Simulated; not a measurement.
**Charge state +1 of V_Li (site 1) in Li2CdCl4 (Imma)**

How does the lattice of Li2CdCl4 (Imma) respond to V_Li (site 1) at charge +1, and which states lie at the filling edge? The model is a cell of 28 host atoms with 1 Li taken out.

Program: an electronic-structure code. Level of theory: plane-wave PAW DFT, PBEsol; relaxation and single points of a defect supercell at fixed charge in a uniform background. Results are calculated unless marked as measured.

## (1) Starting point

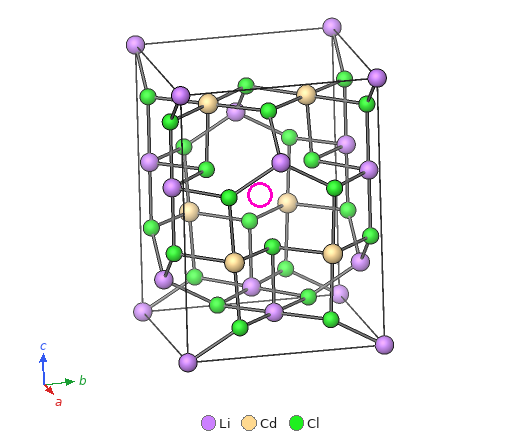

The starting structure, seen slightly off an axis (lithium purple, cadmium orange, chlorine green). A ring marks the centre wherever it is empty. Some periodic images of atoms are drawn too.

The cell holds 27 atoms: 7 Li, 4 Cd and 16 Cl. Its edges and angles: a = 7.381 Å, b = 7.622 Å, c = 10.470 Å, α = 90.0°, β = 90.0°, γ = 90.0°. It derives from Li2CdCl4 (space group Imma). Nearest the centre at fractional (0.500, 0.250, 0.642): Cl13 at 2.37 Å, Cl17 at 2.37 Å, Cl15 at 2.41 Å, Cl18 at 2.41 Å, Cl20 at 4.20 Å, Cl25 at 4.20 Å, Cd11 at 4.20 Å, Cd9 at 4.20 Å. The cell carries charge +1.

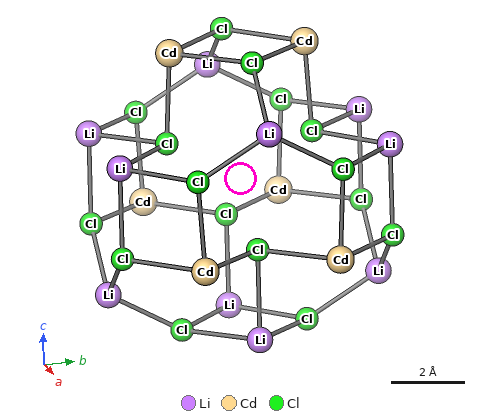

The atoms within 5 Å of the centre. A ring marks the centre wherever it is empty.

Known beforehand: the electronic dielectric constant, (3.06, 3.23, 3.17), and the static one, (7.84, 7.61, 7.09), computed on the host (DFPT, PBEsol).

The cell's shortest repeat is 7.4 Å.

## (2) Geometry, PBEsol

The atoms start from small random displacements, which break the site symmetry. Forces are taken at one point at (¼, ¼, ¼). The cell holds 1 electron fewer than the neutral one, with a uniform background that keeps it neutral on the whole.

A first try with fixed occupations did not converge (100 cycles in all, 13 s). This run has a Fermi–Dirac width of 0.01 eV.

The input, qp1.relax_smeared/input.yaml:

```yaml
crystal:
  lattice:
    - [7.38107252, 0.0, 0.0]
    - [0.0, 7.62159507, 0.0]
    - [0.0, 0.0, 10.4702503]
  atoms:
    - { symbol: Li, position: [0.0, 0.75, 0.14211339] }
    - { symbol: Li, position: [0.25, 0.75, 0.75] }
    - { symbol: Li, position: [0.75, 0.25, 0.25] }
    - { symbol: Li, position: [0.25, 0.25, 0.25] }
    - { symbol: Li, position: [0.75, 0.75, 0.75] }
    - { symbol: Li, position: [0.0, 0.25, 0.85788661] }
    - { symbol: Li, position: [0.5, 0.75, 0.35788661] }
    - { symbol: Cd, position: [0.0, 0.0, 0.5] }
    - { symbol: Cd, position: [0.5, 0.5, 0.0] }
    - { symbol: Cd, position: [0.0, 0.5, 0.5] }
    - { symbol: Cd, position: [0.5, 0.0, 0.0] }
    - { symbol: Cl, position: [0.0, 0.01881219, 0.25516797] }
    - { symbol: Cl, position: [0.5, 0.51881219, 0.75516797] }
    - { symbol: Cl, position: [0.253108, 0.75, 0.99621889] }
    - { symbol: Cl, position: [0.753108, 0.25, 0.49621889] }
    - { symbol: Cl, position: [0.0, 0.48118781, 0.25516797] }
    - { symbol: Cl, position: [0.5, 0.98118781, 0.75516797] }
    - { symbol: Cl, position: [0.246892, 0.25, 0.49621889] }
    - { symbol: Cl, position: [0.746892, 0.75, 0.99621889] }
    - { symbol: Cl, position: [0.253108, 0.25, 0.00378111] }
    - { symbol: Cl, position: [0.753108, 0.75, 0.50378111] }
    - { symbol: Cl, position: [0.0, 0.51881219, 0.74483203] }
    - { symbol: Cl, position: [0.5, 0.01881219, 0.24483203] }
    - { symbol: Cl, position: [0.246892, 0.75, 0.50378111] }
    - { symbol: Cl, position: [0.746892, 0.25, 0.00378111] }
    - { symbol: Cl, position: [0.0, 0.98118781, 0.74483203] }
    - { symbol: Cl, position: [0.5, 0.48118781, 0.24483203] }
  host:
    repeats: [1, 1, 1]
    atoms:
      - { symbol: Li, position: [0.0, 0.75, 0.14211339] }
      - { symbol: Li, position: [0.5, 0.25, 0.64211339] }
      # ... 26 more atoms of the perfect host
total_charge: 1
basis:
  ecutwfc: 420
  xc_grid: 2
hamiltonian:
  xc: pbesol
  pseudopotentials: { kind: paw, paw: { folder: soft_1 }, xc_functional: pbe }
kpoints:
  mp_grid: { grid: [1, 1, 1], shift: [0.25, 0.25, 0.25] }
scf:
  occupations: { method: fermi_dirac, width: 0.01 }
  max_iter: 100
output:
  forces: true
  charged_corrections:
    epsilon: [3.06, 3.23, 3.17]
    static_epsilon: [7.84, 7.61, 7.09]
    defect_position: [0.5, 0.25, 0.642113]
relax:
  f_tol: 0.02
  max_steps: 80
  random_displacement: { seed: 7585 }
checkpoint:
  write: "../qp1.relax_smeared.run"
  compress: false
  write_wavefunctions: true
  write_every: 100000
```

The run is started by

```console
dft run input.yaml --threads 4 --pin off --max-ram 15073MiB --backend cpu --events-out ev --progress --plain --runs-dir out
```

Numbers of over 12 decimals in the logs are rounded to 6 here.

Log:

```text
[... repeated set-up lines and file paths are left out, and long positions are rounded to six places ...]
Engine: dft, aarch64-unknown-linux-gnu
Pseudopotentials: kind: paw
Pseudopotential: Li, paw, valence charge 3, recommended cutoff 420 eV (normal), soft_1/Li.paw
Pseudopotential: Cd, paw, valence charge 20, recommended cutoff 420 eV (normal), soft_1/Cd.paw
Pseudopotential: Cl, paw, valence charge 7, recommended cutoff 420 eV (normal), soft_1/Cl.paw
Functional definition: PBEsol
  exchange = pbesol_x
  correlation = pbesol_c
Crystal: 27 atoms, lattice volume = 589.010 Å³
Basis set: ecut = 420 eV, 11523 PW (Γ), exchange–correlation on 100×108×144 points (8 copies of the dense FFT grid, shifted against one another)
Bands: 133, of which v1, the nominal top of the filled ones, is band 106 counted from 1 (105 counted from 0)
Symmetry: 1 space group operations
k-points: 1
Non-local potential: Li, projectors of the file, l = 0: 3, l = 1: 2, l = 2: 1
Non-local potential: Cd, projectors of the file, l = 0: 3, l = 1: 2, l = 2: 2, l = 3: 1
Non-local potential: Cl, projectors of the file, l = 0: 2, l = 1: 2, l = 2: 1
PAW form: soft (Blöchl's): semilocal exchange-correlation on the pseudo side does not see the compensation charge
PAW frozen core: Cd, regenerated for the run's functional, and the local potential with it (the file was generated under x = pbe(κ = 0.804, μ = 0.219515), c = pbe(β = 0.066725))
PAW frozen core: Cl, regenerated for the run's functional, and the local potential with it (the file was generated under x = pbe(κ = 0.804, μ = 0.219515), c = pbe(β = 0.066725))
PAW one-centre angular grid: Li, 110 points (default); XC on 64 Gauss nodes
PAW one-centre angular grid: Cd, 590 points (default); XC on 64 Gauss nodes
PAW one-centre angular grid: Cl, 110 points (default); XC on 64 Gauss nodes
Initial density: superposition of atomic densities (chi_scale 0.1, normalization cell, long waves kept (reshape's long-wave potential 0.27 eV rms))
Initial wavefunctions: pseudopotential atomic-orbital guess
Functional: x = pbesol(κ = 0.804, μ = 0.123457), c = pbesol(β = 0.046)
SCF iter   1: F=—  HF=-51194.221574 eV  |F-HF|=—  |Δ(HF+E_count)|=         —  Δρ=9.08e-2  dr2=7.58e1  ethr=3.10e-3  ⟨swp⟩=9.0  Hψ=680  notcnv=0  defer=11
preconditioner: auto → Resta (q_TF=auto, 2.301 Å⁻¹)  ε∞=3.2  [insulator: Δε(μ)=0.193 eV  Ē_g=13.401 eV  σ=0.010 eV  W_gap=1.00  n_scr=122 (ndim 8)  ℏωp=19.7 eV  f_vac=0.024  D(μ)=0.03/eV (n_scr^D=0)  ε∞_Penn≈3.2]
SCF iter   2: F=—  HF=-51172.101471 eV  |F-HF|=—  |Δ(HF+E_count)|=    2.21e1  Δρ=2.69e-2  dr2=9.59e0  ethr=3.10e-3  ⟨swp⟩=4.0  Hψ=340  notcnv=0  defer=22
SCF iter   3: F=—  HF=-51170.631193 eV  |F-HF|=—  |Δ(HF+E_count)|=    1.47e0  Δρ=2.73e-2  dr2=1.00e1  ethr=3.10e-3  ⟨swp⟩=3.0  Hψ=230  notcnv=0  defer=22
SCF iter   4: F=—  HF=-51170.169379 eV  |F-HF|=—  |Δ(HF+E_count)|=   4.62e-1  Δρ=1.22e-2  dr2=1.62e0  ethr=3.10e-3  ⟨swp⟩=2.0  Hψ=157  notcnv=0  defer=22
SCF iter   5: F=—  HF=-51169.995551 eV  |F-HF|=—  |Δ(HF+E_count)|=   1.74e-1  Δρ=7.77e-3  dr2=8.24e-1  ethr=7.66e-4  ⟨swp⟩=1.0  Hψ=153  notcnv=0  defer=22
SCF iter   6: F=—  HF=-51169.926696 eV  |F-HF|=—  |Δ(HF+E_count)|=   6.89e-2  Δρ=7.91e-3  dr2=7.06e-1  ethr=3.89e-4  ⟨swp⟩=2.0  Hψ=112  notcnv=0  defer=22
SCF iter   7: F=—  HF=-51169.902048 eV  |F-HF|=—  |Δ(HF+E_count)|=   2.46e-2  Δρ=6.68e-3  dr2=4.38e-1  ethr=3.33e-4  ⟨swp⟩=2.0  Hψ=112  notcnv=0  defer=22
SCF iter   8: F=—  HF=-51169.882536 eV  |F-HF|=—  |Δ(HF+E_count)|=   1.95e-2  Δρ=3.51e-3  dr2=1.65e-1  ethr=2.07e-4  ⟨swp⟩=1.0  Hψ=153  notcnv=0  defer=22
SCF iter   9: F=—  HF=-51169.871728 eV  |F-HF|=—  |Δ(HF+E_count)|=   1.08e-2  Δρ=2.02e-3  dr2=6.96e-2  ethr=7.77e-5  ⟨swp⟩=1.0  Hψ=111  notcnv=0  defer=22
SCF iter  10: F=—  HF=-51169.867711 eV  |F-HF|=—  |Δ(HF+E_count)|=   4.02e-3  Δρ=2.54e-3  dr2=6.10e-2  ethr=3.28e-5  ⟨swp⟩=2.0  Hψ=184  notcnv=0  defer=22
SCF iter  11: F=—  HF=-51169.864468 eV  |F-HF|=—  |Δ(HF+E_count)|=   3.24e-3  Δρ=1.33e-3  dr2=2.44e-2  ethr=2.88e-5  ⟨swp⟩=1.0  Hψ=111  notcnv=0  defer=22
SCF iter  12: F=—  HF=-51169.863476 eV  |F-HF|=—  |Δ(HF+E_count)|=   9.93e-4  Δρ=9.67e-4  dr2=1.56e-2  ethr=1.15e-5  ⟨swp⟩=1.0  Hψ=111  notcnv=0  defer=22
SCF iter  13: F=—  HF=-51169.862663 eV  |F-HF|=—  |Δ(HF+E_count)|=   8.12e-4  Δρ=1.23e-3  dr2=1.84e-2  ethr=7.38e-6  ⟨swp⟩=1.0  Hψ=111  notcnv=0  defer=22
SCF iter  14: F=—  HF=-51169.861666 eV  |F-HF|=—  |Δ(HF+E_count)|=   9.97e-4  Δρ=5.22e-4  dr2=4.88e-3  ethr=7.38e-6  ⟨swp⟩=1.0  Hψ=111  notcnv=0  defer=22
SCF iter  15: F=—  HF=-51169.860810 eV  |F-HF|=—  |Δ(HF+E_count)|=   8.56e-4  Δρ=4.28e-4  dr2=3.19e-3  ethr=2.30e-6  ⟨swp⟩=1.0  Hψ=111  notcnv=0  defer=22
SCF iter  16: F=—  HF=-51169.860575 eV  |F-HF|=—  |Δ(HF+E_count)|=   2.35e-4  Δρ=3.30e-4  dr2=1.76e-3  ethr=1.51e-6  ⟨swp⟩=1.0  Hψ=111  notcnv=0  defer=22
SCF iter  17: F=—  HF=-51169.860344 eV  |F-HF|=—  |Δ(HF+E_count)|=   2.31e-4  Δρ=2.23e-4  dr2=6.58e-4  ethr=8.31e-7  ⟨swp⟩=1.0  Hψ=111  notcnv=0  defer=22
SCF iter  18: F=—  HF=-51169.860311 eV  |F-HF|=—  |Δ(HF+E_count)|=   3.36e-5  Δρ=1.72e-4  dr2=3.70e-4  ethr=3.11e-7  ⟨swp⟩=1.0  Hψ=111  notcnv=0  defer=22
SCF iter  19: F=—  HF=-51169.860295 eV  |F-HF|=—  |Δ(HF+E_count)|=   1.58e-5  Δρ=1.04e-4  dr2=1.51e-4  ethr=1.74e-7  ⟨swp⟩=1.0  Hψ=111  notcnv=0  defer=22
SCF iter  20: F=—  HF=-51169.860288 eV  |F-HF|=—  |Δ(HF+E_count)|=   6.33e-6  Δρ=9.08e-5  dr2=1.24e-4  ethr=7.14e-8  ⟨swp⟩=1.0  Hψ=111  notcnv=0  defer=22
SCF iter  21: F=—  HF=-51169.860281 eV  |F-HF|=—  |Δ(HF+E_count)|=   7.44e-6  Δρ=8.40e-5  dr2=1.04e-4  ethr=5.86e-8  ⟨swp⟩=1.0  Hψ=111  notcnv=0  defer=22
SCF iter  22: F=—  HF=-51169.860277 eV  |F-HF|=—  |Δ(HF+E_count)|=   4.13e-6  Δρ=7.84e-5  dr2=8.23e-5  ethr=4.92e-8  ⟨swp⟩=1.0  Hψ=111  notcnv=0  defer=22
SCF iter  23: F=—  HF=-51169.860273 eV  |F-HF|=—  |Δ(HF+E_count)|=   3.70e-6  Δρ=8.05e-5  dr2=8.47e-5  ethr=3.88e-8  ⟨swp⟩=1.0  Hψ=111  notcnv=0  defer=22
SCF iter  24: F=—  HF=-51169.860268 eV  |F-HF|=—  |Δ(HF+E_count)|=   5.68e-6  Δρ=4.42e-5  dr2=3.73e-5  ethr=3.88e-8  ⟨swp⟩=1.0  Hψ=111  notcnv=0  defer=22
SCF iter  25: F=—  HF=-51169.860267 eV  |F-HF|=—  |Δ(HF+E_count)|=   6.50e-7  Δρ=5.45e-5  dr2=4.90e-5  ethr=1.76e-8  ⟨swp⟩=1.0  Hψ=111  notcnv=0  defer=22
SCF iter  26: F=—  HF=-51169.860265 eV  |F-HF|=—  |Δ(HF+E_count)|=   1.89e-6  Δρ=3.53e-5  dr2=2.63e-5  ethr=1.76e-8  ⟨swp⟩=1.0  Hψ=111  notcnv=0  defer=22
SCF iter  27: F=—  HF=-51169.860265 eV  |F-HF|=—  |Δ(HF+E_count)|=   4.15e-7  Δρ=3.45e-5  dr2=2.28e-5  ethr=1.24e-8  ⟨swp⟩=1.0  Hψ=111  notcnv=0  defer=22
[...]
SCF iter   6: F=—  HF=-51170.126626 eV  |F-HF|=—  |Δ(HF+E_count)|=   6.81e-5  Δρ=1.76e-4  dr2=6.61e-4  ethr=6.87e-7  ⟨swp⟩=1.0  Hψ=111  notcnv=0  defer=22
SCF iter   7: F=—  HF=-51170.126577 eV  |F-HF|=—  |Δ(HF+E_count)|=   4.94e-5  Δρ=1.20e-4  dr2=2.47e-4  ethr=3.12e-7  ⟨swp⟩=1.0  Hψ=111  notcnv=0  defer=22
SCF iter   8: F=—  HF=-51170.126563 eV  |F-HF|=—  |Δ(HF+E_count)|=   1.37e-5  Δρ=6.97e-5  dr2=9.55e-5  ethr=1.16e-7  ⟨swp⟩=1.0  Hψ=111  notcnv=0  defer=22
SCF iter   9: F=—  HF=-51170.126064 eV  |F-HF|=—  |Δ(HF+E_count)|=   4.99e-4  Δρ=4.49e-5  dr2=3.57e-5  ethr=4.51e-8  ⟨swp⟩=1.0  Hψ=111  notcnv=0  defer=22
SCF iter  10: F=—  HF=-51170.126062 eV  |F-HF|=—  |Δ(HF+E_count)|=   1.71e-6  Δρ=4.00e-5  dr2=3.14e-5  ethr=1.68e-8  ⟨swp⟩=2.0  Hψ=112  notcnv=0  defer=22
SCF iter  11: F=—  HF=-51170.126061 eV  |F-HF|=—  |Δ(HF+E_count)|=   1.54e-6  Δρ=2.86e-5  dr2=1.79e-5  ethr=1.48e-8  ⟨swp⟩=1.0  Hψ=111  notcnv=0  defer=22
SCF iter  12: F=—  HF=-51170.126059 eV  |F-HF|=—  |Δ(HF+E_count)|=   1.53e-6  Δρ=2.81e-5  dr2=9.69e-6  ethr=8.46e-9  ⟨swp⟩=1.0  Hψ=111  notcnv=0  defer=22
SCF iter  13: F=—  HF=-51170.126058 eV  |F-HF|=—  |Δ(HF+E_count)|=   1.12e-6  Δρ=1.28e-5  dr2=2.65e-6  ethr=4.57e-9  ⟨swp⟩=1.0  Hψ=111  notcnv=0  defer=22
SCF iter  14: F=—  HF=-51170.126058 eV  |F-HF|=—  |Δ(HF+E_count)|=   1.30e-7  Δρ=6.18e-6  dr2=5.74e-7  ethr=1.25e-9  ⟨swp⟩=2.0  Hψ=114  notcnv=0  defer=22
SCF iter  15: F=—  HF=-51170.126058 eV  |F-HF|=—  |Δ(HF+E_count)|=   1.98e-8  Δρ=5.67e-6  dr2=4.78e-7  ethr=2.71e-10  ⟨swp⟩=2.0  Hψ=112  notcnv=0  defer=22
SCF iter  16: F=—  HF=-51170.126058 eV  |F-HF|=—  |Δ(HF+E_count)|=   2.44e-8  Δρ=4.18e-6  dr2=2.92e-7  ethr=2.25e-10  ⟨swp⟩=1.0  Hψ=111  notcnv=0  defer=22
SCF iter  17: F=—  HF=-51170.126058 eV  |F-HF|=—  |Δ(HF+E_count)|=   2.22e-8  Δρ=3.17e-6  dr2=1.53e-7  ethr=1.38e-10  ⟨swp⟩=1.0  Hψ=111  notcnv=0  defer=22
SCF iter  18: F=-51170.126058 eV  HF=-51170.126058 eV  |F-HF|=4.73e-8  |Δ(HF+E_count)|=   1.70e-8  Δρ=2.36e-6  dr2=5.89e-8  ethr=4.72e-11  ⟨swp⟩=4.0  Hψ=355  notcnv=0
SCF 8 converged in 18 iterations: F = -51170.126058 eV  dr2 = 5.89e-8
relax step   8: F+E_penalty+E_count = -51170.12605795 eV  Δ(F+E_penalty+E_count) = -2.783e-3 eV  max|allowed force component| = 1.151e-2 eV/Å  Δτ_max = 0.0238 Å  (18 SCF iters, accepted)
NSCF: frozen V_eff on 1 k-points
the band table was solved once a step of the walk had ended and its energy, with any forces and stress, was formed, with the checks that follow a solve (724 applications of the Hamiltonian). They found nothing against the state; [...]
SCF converged after 18 iterations
Free energy (F): -51170.126058 eV
Harris-Foulkes:  -51170.126058 eV  (|F-HF|=4.73e-8)
Internal energy: -51170.098337 eV  (E = F + TS)
E sigma→0 (E₀):  -51170.112197 eV
Entropy (-TS):   -0.027721 eV (-1.027 meV/atom)
Fermi energy:    2.181406 eV
--- Per-component energies (eV) ---
  E_band       = -3197.017528
  E_kinetic    = 4299.540952
  E_local      = -24680.461712  (includes V_loc(G=0)·N_el)
  E_nonlocal   = 867.329445
  E_hartree    = 10708.259284
  E_xc         = -2372.756102
  E_vxc        = -2702.158862  (∫ρ·V_xc dr)
  E_paw        = -26546.190127  (= ΣΔE_a)
  E_vpaw       = -2397.789914  (= ΣTr[D̂ρ^β])
  E_aug_tail   = 0.004797  (compensation charges beyond the density's cutoff)
  E_ewald      = -13448.447634
  E_core_change = 2.622759  (= ΣΔE_core)
  E_smearing   = -0.027721  (= −TS)
  E_closure    = -0.000000  (closes the sum)
  E_deformation_potential = 10.645886  (in the stress; not in F)
  Σ components = -51170.126058   (vs F -51170.126058, Δ=0.00e0)
--- Forces (eV/Å), atoms counted from 1 ---
  atom   1  Li     0.00232971    -0.00110603    -0.00099011
  atom   2  Li     0.00268949    -0.00269692     0.00271185
  atom   3  Li     0.01150672    -0.00080997    -0.00020540
  atom   4  Li    -0.00519027    -0.00334598     0.00424819
  atom   5  Li    -0.00295547     0.00189534    -0.00342343
  atom   6  Li    -0.00163463     0.00044275    -0.00475578
  atom   7  Li     0.00177271     0.00347819    -0.00141979
  atom   8  Cd     0.00377318     0.00032584     0.00529193
  atom   9  Cd    -0.00021472    -0.00008520     0.00166952
  atom  10  Cd    -0.00271022     0.00140886    -0.00316030
  atom  11  Cd     0.00051704     0.00000445    -0.00572390
  atom  12  Cl     0.00316582    -0.00068811    -0.00148824
  atom  13  Cl     0.00245457    -0.00610192     0.00850600
  atom  14  Cl    -0.00117993    -0.00242641    -0.00353974
  atom  15  Cl    -0.00097569    -0.00542811    -0.00126391
  atom  16  Cl     0.00041583    -0.00065252    -0.00196671
  atom  17  Cl    -0.00404481     0.00486862     0.00407452
  atom  18  Cl    -0.00256165     0.00248752     0.00456448
  atom  19  Cl    -0.00323636     0.00030927    -0.00312492
  atom  20  Cl    -0.00079723     0.00124521     0.00418418
  atom  21  Cl     0.00182716     0.00209287    -0.00404032
  atom  22  Cl    -0.00128882    -0.00208347     0.00209595
  atom  23  Cl     0.00424398    -0.00129973    -0.00237847
  atom  24  Cl     0.00028268     0.00677973     0.00200200
  atom  25  Cl    -0.00017879     0.00187200    -0.00089859
  atom  26  Cl    -0.00643529    -0.00095073     0.00243626
  atom  27  Cl    -0.00160568     0.00046278    -0.00341850
  max |Σ_I F_I| component: 3.07e-5 eV/Å
--- Charged-cell corrections in eV (Makov–Payne, q = +1.000 e, ε = [7.840, 7.610, 7.090]) ---
  F (periodic)     = -51170.126058  (uncorrected; the corrections below are reported, never added to it)
  E_corr1          = +0.307705  (monopole, q²α_M/2ε̄L, of the cell on which ε is isotropic)
  F Makov-Payne    = -51169.818353  (F + E_corr1; no measured alignment; for a localised charge, not one spread in a band: unchecked)
  no potential alignment in this run, which stands beside a crystal: run the host's input off dft write-host-input, and read the two finished runs by dft place-levels (neither reads a slab, a wire or a sheet, whose cell leaves a vacuum)
--- Band table (eV) ---
  k-point 0: bands = ["-97.9681", "-97.9237", "-97.8504", "-97.8250", [... 125 left out ...] "11.4783", "11.6129", "11.6547", "11.6754"]
--- Relaxed structure (8 steps of the walk, 6 accepted, 0 SCFs on fresh bases) ---
  F+E_penalty+E_count = -51170.12605795 eV   max|allowed force component| = 1.151e-2 eV/Å
  atoms:
    - { symbol: Li, position: [-0.001947, 0.750404, 0.143593] }
    - { symbol: Li, position: [0.250972, 0.748592, 0.749759] }
    - { symbol: Li, position: [0.755994, 0.249754, 0.249920] }
    - { symbol: Li, position: [0.256038, 0.253557, 0.254282] }
    - { symbol: Li, position: [0.741342, 0.749201, 0.746110] }
    - { symbol: Li, position: [0.002507, 0.249713, 0.851654] }
    - { symbol: Li, position: [0.497825, 0.751089, 0.359240] }
    - { symbol: Cd, position: [0.002471, 0.005967, 0.498950] }
    - { symbol: Cd, position: [0.499618, 0.498259, -0.002781] }
    - { symbol: Cd, position: [-0.003983, 0.493587, 0.499960] }
    - { symbol: Cd, position: [0.501308, -0.000169, -0.002274] }
    - { symbol: Cl, position: [0.004778, 0.020179, 0.253283] }
    - { symbol: Cl, position: [0.493708, 0.519922, 0.759986] }
    - { symbol: Cl, position: [0.253764, 0.749836, 1.000288] }
    - { symbol: Cl, position: [0.754176, 0.244450, 0.491050] }
    - { symbol: Cl, position: [0.005487, 0.481872, 0.255175] }
    - { symbol: Cl, position: [0.497639, 0.973025, 0.759758] }
    - { symbol: Cl, position: [0.245070, 0.255213, 0.495295] }
    - { symbol: Cl, position: [0.748527, 0.747913, 0.993982] }
    - { symbol: Cl, position: [0.253025, 0.248989, 0.006704] }
    - { symbol: Cl, position: [0.756264, 0.748894, 0.501046] }
    - { symbol: Cl, position: [-0.004270, 0.521878, 0.743212] }
    - { symbol: Cl, position: [0.503244, 0.019301, 0.240190] }
    - { symbol: Cl, position: [0.241525, 0.750378, 0.503156] }
    - { symbol: Cl, position: [0.748899, 0.249541, 0.002560] }
    - { symbol: Cl, position: [-0.002119, 0.978531, 0.741692] }
    - { symbol: Cl, position: [0.507788, 0.482895, 0.239863] }
```

It took 35 s on 4 threads of Arm Neoverse V2, shared host; peak memory 0.79 GiB.

(Continued in part 2 of 2.)

[Logs are printed without paths, hosts, clocks, repeated set-up lines and the standing remarks that a program may print on its own settings, such as how far it seeks lower states.]

[Hosts, paths, dates, database ids (printed as entryN), source tags and the programs' standing remarks are cut or masked in the printed files.]

[A defect's name tells the site on which it was built; relaxed atoms can leave that site.]

[For some hosts the program warned that the k-mesh of the response run may be too coarse for force constants and the static dielectric constant; such warnings are not shown here.]
